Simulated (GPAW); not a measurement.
# Cost against accuracy in the optics of BaTe, part 2 of 2

How far do the settings move the optical read-outs of BaTe? The cell comes from an older database entry, whose edges can differ from later determinations, mostly by under a per cent.

GPAW 26.7.0; DFT, PBE, plane-wave PAW (GPAW data sets), scalar-relativistic, RPA, optical limit.

So far. Step 6 (Scissors of 1.2 eV): ε∞ goes from 5.96 to 4.99 and the main peak goes from 5.05 to 6.25 eV, at about the same cost with the bands' step included (this step alone took 15 s, against 16 s).

The database entry behind the starting cell differs from later determinations by our own check (about 2.5 % short), so it need not match the best structure at ambient conditions.

### 7. Scissors of 1.6 eV (continued)

The Im ε has structure finer than the step of the table below, so its rows give means over 0.5 eV, whole bins alone (the curve runs from 0 to 14.0 eV). Peaks (eV: height): base run 4.56: 6.82, 5.03: 7.30, 6.07: 7.25; scissors of 1.6 eV 6.18: 6.88, 6.66: 7.40, 7.67: 7.35.

The runs together. Table of Im ε by photon energy; means over each step:

| photon energy (eV) | base run | scissors of 1.6 eV |
| --- | --- | --- |
| 0.5 | 0.0533 | 0.0151 |
| 1.0 | 0.141 | 0.0323 |
| 1.5 | 0.549 | 0.0544 |
| 2.0 | 1.75 | 0.0878 |
| 2.5 | 2.62 | 0.153 |
| 3.0 | 3.25 | 0.413 |
| 3.5 | 4.20 | 1.52 |
| 4.0 | 4.88 | 2.59 |
| 4.5 | 6.07 | 3.15 |
| 5.0 | 6.67 | 4.02 |
| 5.5 | 6.48 | 4.81 |
| 6.0 | 6.82 | 6.01 |
| 6.5 | 6.12 | 6.56 |
| 7.0 | 5.11 | 6.69 |
| 7.5 | 3.22 | 6.78 |
| 8.0 | 2.16 | 6.42 |
| 8.5 | 1.60 | 5.40 |
| 9.0 | 1.16 | 3.72 |
| 9.5 | 1.54 | 2.38 |
| 10.0 | 1.27 | 1.66 |
| 10.5 | 1.04 | 1.29 |
| 11.0 | 0.782 | 1.44 |
| 11.5 | 0.615 | 1.47 |
| 12.0 | 0.644 | 1.09 |
| 12.5 | 0.757 | 0.870 |
| 13.0 | 0.815 | 0.650 |
| 13.5 | 1.01 | 0.656 |

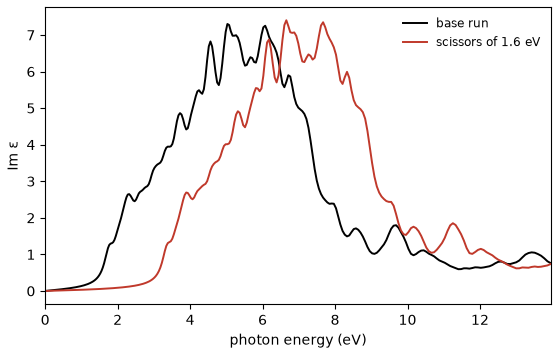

Im ε against photon energy.

ε∞ goes from 5.96 to 4.75 and the main peak goes from 5.05 to 6.65 eV, at about the same cost with the bands' step included (this step alone took 16 s, against 16 s).

### 8. Scissors of 2 eV

The gap is opened by hand; the transitions move up and the static response falls.

df.py

```python
from gpaw.response.df import DielectricFunction

df = DielectricFunction('full.gpw', frequencies={'type': 'nonlinear', 'domega0': 0.03, 'omega2': 8},
                        ecut=50,
                        eta=0.15,
                        nbands=66,
                        eshift=2.0,
                        txt='df.txt')
for direction in ['x']:
    df.get_dielectric_function(xc='RPA', direction=direction, filename=f'df_{direction}.csv')
```

On the command line:

```sh
OMP_NUM_THREADS=1 python df.py
```

Numbers of over 12 decimals in the logs are rounded to 6 here.

Output:

```text
Using integrator: PointIntegrator
NonLinearFrequencyDescriptor(from 0.000 to 72.933 eV, 510 points)
Nonperiodic BCs:  [False False False]
Using integrator: PointIntegrator
NonLinearFrequencyDescriptor(from 0.000 to 72.933 eV, 510 points)
Nonperiodic BCs:  [False False False]

Calculating chi0 body with:
    Ground state adapter containing:
    Number of spins: 1
    Number of kpoints: 729
    Number of irreducible kpoints: 35
    Number of completely occupied states: 8
    Number of partially occupied states: 8

    Linear response parametrization:
    q_c: [0.0, 0.0, 0.0]
[...]
Calculating chi0 optical extensions with:
    Ground state adapter containing:
    Number of spins: 1
    Number of kpoints: 729
    Number of irreducible kpoints: 35
    Number of completely occupied states: 8
    Number of partially occupied states: 8

    Linear response parametrization:
    Number of frequency points: 510
    Planewave cutoff: 50.0
    Number of bands: 66
    Number of planewaves: 59
    Broadening (eta): 0.15
Integrating chi0 head and wings.

Symmetries of q_c:
    Direct symmetries (Uq -> q): 48
    Indirect symmetries (TUq -> q): 0
In total 48 allowed symmetries.

35 groups of equivalent kpoints. 95.198903% reduction.

Integral kind: spectral function wings
```

Elapsed: 17 s, on 1 thread of Arm Neoverse V1, shared host; peak memory 0.32 GiB.

Numbers from this step:

| Quantity | Value |
| --- | --- |
| electronic dielectric constant ε∞, mean over x, y and z (by symmetry where fewer were run) | 4.552 |
| main peak of Im epsilon, first axis | 7.050 eV |

The Im ε has structure finer than the step of the table below, so its rows give means over 1 eV, whole bins alone (the curve runs from 0 to 14.0 eV). Peaks (eV: height): base run 4.6: 6.82, 5.0: 7.30, 6.1: 7.25; scissors of 2 eV 6.5: 6.88, 7.0: 7.40, 8.1: 7.34.

The runs together. The Im ε by photon energy; means over each step:

| photon energy (eV) | base run | scissors of 2 eV |
| --- | --- | --- |
| 1 | 0.166 | 0.0259 |
| 2 | 1.71 | 0.0663 |
| 3 | 3.27 | 0.204 |
| 4 | 5.00 | 1.76 |
| 5 | 6.61 | 3.33 |
| 6 | 6.60 | 5.07 |
| 7 | 4.93 | 6.70 |
| 8 | 2.13 | 6.70 |
| 9 | 1.33 | 5.02 |
| 10 | 1.34 | 2.19 |
| 11 | 0.796 | 1.37 |
| 12 | 0.659 | 1.39 |
| 13 | 0.862 | 0.831 |

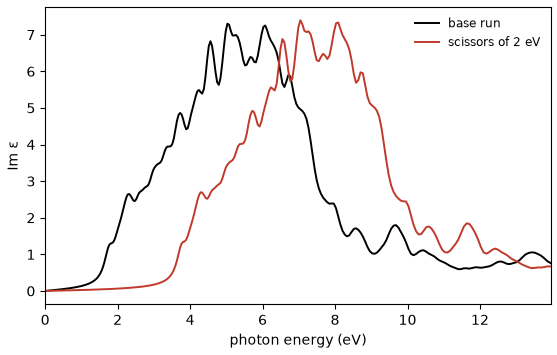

Im ε, plotted against photon energy.

ε∞ goes from 5.96 to 4.55 and the main peak goes from 5.05 to 7.05 eV, at about the same cost with the bands' step included (this step alone took 17 s, against 16 s).

### 9. The ladder

Times include the step that made the bands; memory is that of the last step alone.

Times are for 1 thread of Arm Neoverse V1, shared host. Results by setting:

| no. | run | electronic dielectric constant ε∞, mean over x, y and z (by symmetry where fewer were run) | main peak of Im epsilon, first axis (eV) | time | memory (GiB) |
| --- | --- | --- | --- | --- | --- |
| 1 | dielectric function, RPA | 5.962 | 5.047 | 3.7 min | 0.32 |
| 2 | scissors of 0.4 eV | 5.575 | 5.449 | 3.8 min | 0.32 |
| 3 | scissors of 0.8 eV | 5.256 | 5.850 | 3.7 min | 0.32 |
| 4 | scissors of 1.2 eV | 4.987 | 6.248 | 3.7 min | 0.32 |
| 5 | scissors of 1.6 eV | 4.755 | 6.654 | 3.7 min | 0.32 |
| 6 | scissors of 2 eV | 4.552 | 7.050 | 3.8 min | 0.32 |

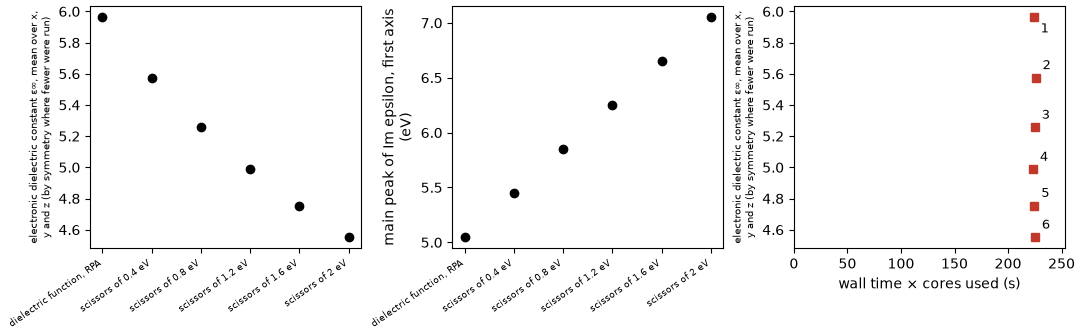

The series as plots; the last panel sets the first result against cost, with the runs numbered as in the table.

### 10. Summary of results

| Item | Value |
| --- | --- |
| electronic dielectric constant ε∞, mean over x, y and z (by symmetry where fewer were run) (RPA) | 5.96 |
| main peak of Im epsilon, first axis | 5.05 eV |

In words: ε∞ moves most in “scissors of 2 eV” (-24 %), “scissors of 1.6 eV” (-20 %) and “scissors of 1.2 eV” (-16 %). On the mesh the gap is 1.39 eV and the least direct gap 1.76 eV, so on this mesh the band edges lie at different points. Across the runs of step 9 the electronic dielectric constant ε∞, mean over x, y and z (by symmetry where fewer were run) runs from 4.55 (scissors of 2 eV) to 5.96 (dielectric function, RPA). Excitons and phonon-assisted transitions are missing; PBE gaps are as a rule too small, which pulls the onset down and ε∞ up. Spin-orbit coupling is left out although heavy atoms are present. The sum runs over mesh points, so small or evenly spaced maxima can still be ripples of the mesh.

[Machine, clock and banner lines and Python warnings are left out of the logs.]

[Logs are printed without paths, hosts, clocks, repeated set-up lines and the standing remarks that a program may print on its own settings, such as how far it seeks lower states.]

[Hosts, paths, dates, database ids (printed as entryN), source tags and the programs' standing remarks are cut or masked in the printed files.]
